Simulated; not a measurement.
HCl: geometry relaxation

The run: geometry relaxation of HCl. Method and program: RKS PBE0-D4/def2-TZVP.

Figures and captions count atoms from 1; the log counts them from 0 in places.

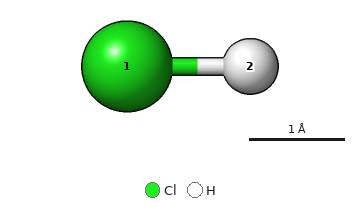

*The structure as given in the input (ball-and-stick view, seen on its broad side; atoms are numbered from 1 in the order of the input).*

Bond lengths as drawn: Cl–H 1.30 Å.

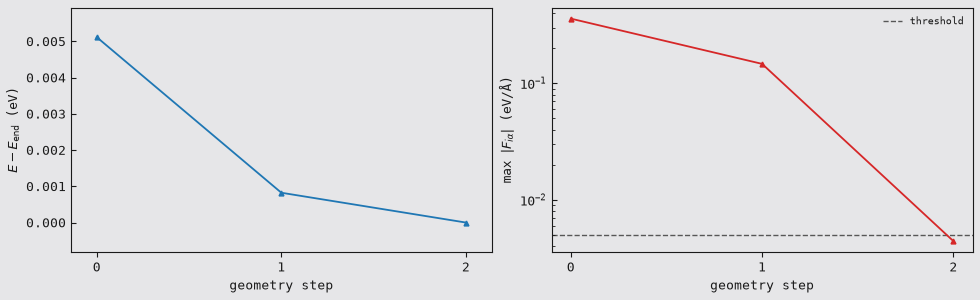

*Progress of the relaxation, step by step (the first geometry is step 0 here and step 1 in the log).*

The largest moves after the best rigid fit, 0.009 Å, are those of Cl1 and H2. By element the largest moves are H 0.009 Å, Cl 0.009 Å. Among the contacts that change: Cl1–H2 1.297 → 1.279 Å. After 2 geometry steps the energy has fallen by 0.005 eV. Largest force component: 0.36 eV/Å at the start, 0.0044 eV/Å at the end. (Atoms are counted from 1 in the order of the input.)

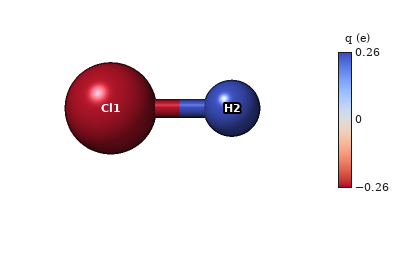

*Mulliken charges, as the colour of each atom (ball-and-stick view, seen on its broad side; atoms are numbered from 1 in the order of the input; Mulliken charges depend strongly on the basis).*

By element: Cl −0.25 and H +0.25 e.

The input that produced these results follows, with the program's output.

Input:
```yaml
crystal:
  periodic: [false, false, false]
  atoms:
    - {symbol: Cl, position_ang: [2.481833, 2.482964, -1.795159]}
    - {symbol: H, position_ang: [1.669305, 1.648409, -1.224743]}
basis:
  gaussian: {orbitals: def2-TZVP}
hamiltonian: {xc: pbe0, dispersion: d4}
relax: {f_tol: 0.005, max_steps: 200}
```

Launched with:
```bash
dft run in.yaml --threads 8 --pin off --events-out ev --progress --plain --max-ram 19148MiB
```

Log:
```
Functional definition: PBE0
  name "PBE0"
  cite "Adamo & Barone, J. Chem. Phys. 110, 6158 (1999) doi:10.1063/1.478522"
  cite "Perdew, Burke & Ernzerhof, Phys. Rev. Lett. 77, 3865 (1996) doi:10.1103/PhysRevLett.77.3865"
  parent pbe
  parameter a = 0.25
  parameter kappa = 0.804
  parameter beta = 0.06672455060314922
  exchange = (1 - a)*pbe_x(kappa = kappa, mu = beta*pi^2/3) + a*exact_x
  correlation = pbe_c(beta = beta)
312 factors; their error is unknown
mean field evaluation 1: about -12535.0527 eV, gradient 9.4e0 eV
mean field evaluation 2: about -12535.1300 eV, gradient 8.8e0 eV
mean field evaluation 4: about -12535.2727 eV, gradient 2.3e-1 eV
mean field evaluation 8: about -12535.3113 eV, gradient 6.0e-4 eV
mean field -12535.31132750 eV, -460.6641945465 hartree, gradient 4.2e-5 eV, S^2 0.000000; 0 other end points of the search recorded, 0 dependent functions left out
the calculation of the forces begins
reference -12535.31134294 eV, -460.6641951139 hartree; 9, 9 occupied and 34, 34 virtual orbitals, 312 factors
relax step   1: F+E_penalty+E_count = -12535.31591950 eV  Δ(F+E_penalty+E_count) = +0.000e0 eV  max|allowed force component| = 3.584e-1 eV/Å  Δτ_max = 0.0000 Å  (20 SCF iters, accepted)
these checks for a lower state are left out or cut short: starts, cluster_reference, orbital_swaps, neighbouring_geometries, increment
312 factors; their error is unknown
mean field evaluation 16: about -12535.3156 eV, gradient 9.3e-6 eV
mean field -12535.31562938 eV, -460.6643526376 hartree, gradient 9.6e-6 eV, S^2 0.000000; 0 other end points of the search recorded, 0 dependent functions left out
the calculation of the forces begins
reference -12535.31564476 eV, -460.6643532029 hartree; 9, 9 occupied and 34, 34 virtual orbitals, 312 factors
relax step   2: F+E_penalty+E_count = -12535.32021295 eV  Δ(F+E_penalty+E_count) = -4.293e-3 eV  max|allowed force component| = 1.466e-1 eV/Å  Δτ_max = 0.0054 Å  (25 SCF iters, accepted)
these checks for a lower state are left out or cut short: starts, cluster_reference, orbital_swaps, neighbouring_geometries, increment
312 factors; their error is unknown
mean field -12535.31645784 eV, -460.6643830831 hartree, gradient 1.0e-5 eV, S^2 0.000000; 0 other end points of the search recorded, 0 dependent functions left out
the calculation of the forces begins
reference -12535.31647319 eV, -460.6643836470 hartree; 9, 9 occupied and 34, 34 virtual orbitals, 312 factors
relax step   3: F+E_penalty+E_count = -12535.32103558 eV  Δ(F+E_penalty+E_count) = -8.226e-4 eV  max|allowed force component| = 4.427e-3 eV/Å  Δτ_max = 0.0037 Å  (24 SCF iters, accepted)
312 factors; their error is unknown
mean field evaluation 32: about -12535.1428 eV, gradient 8.7e0 eV
mean field -12535.31645784 eV, -460.6643830831 hartree, gradient 1.0e-5 eV, S^2 0.000000; 1 other end points of the search recorded, 0 dependent functions left out
the calculation of the forces begins
reference -12535.31647319 eV, -460.6643836470 hartree; 9, 9 occupied and 34, 34 virtual orbitals, 312 factors
Total energy: -12535.32105093 eV, -460.6645518758 hartree
Atom 0 at     2.476105     2.477081    -1.791138 Å, force     0.004310     0.004427    -0.003026 eV/Å
Atom 1 at     1.675033     1.654292    -1.228764 Å, force    -0.004310    -0.004427     0.003026 eV/Å
Dipole moment:    -0.164499    -0.168958     0.115482 e Å
```

Trajectory as extended XYZ (Å, eV, eV/Å), 3 frames, from step=1 to step=3:
```
2
Properties=species:S:1:pos:R:3:forces:R:3 step=1 energy=-12535.31592
Cl    2.4818    2.4830   -1.7952   -0.3490  -0.3584   0.2450
H     1.6693    1.6484   -1.2247    0.3490   0.3584  -0.2450
2
Properties=species:S:1:pos:R:3:forces:R:3 step=2 energy=-12535.32021
Cl    2.4784    2.4795   -1.7928   -0.1428  -0.1466   0.1002
H     1.6727    1.6519   -1.2271    0.1428   0.1466  -0.1002
2
Properties=species:S:1:pos:R:3:forces:R:3 step=3 energy=-12535.32104
Cl    2.4761    2.4771   -1.7911    0.0043   0.0044  -0.0030
H     1.6750    1.6543   -1.2288   -0.0043  -0.0044   0.0030
```

Key numbers:

- outcome: converged
- total energy: −12535.3211 eV
- mean-field energy: −12535.3165 eV
- dispersion energy: −0.0046 eV
- SCF solution under orbital rotations: stable
- largest force (length of the vector) at the end: 0.007 eV/Å
- dipole moment: 1.26 D
- hardware: 8 threads of Arm Neoverse V2, 23 GiB of memory available, shared host
- peak memory: 0.59 GiB

The PBE0-D4/def2-TZVP relaxation behind this (2 atoms in its input) took 0.35 s on 8 threads of Arm Neoverse V2. The machine was shared with other jobs. The program was a development build.
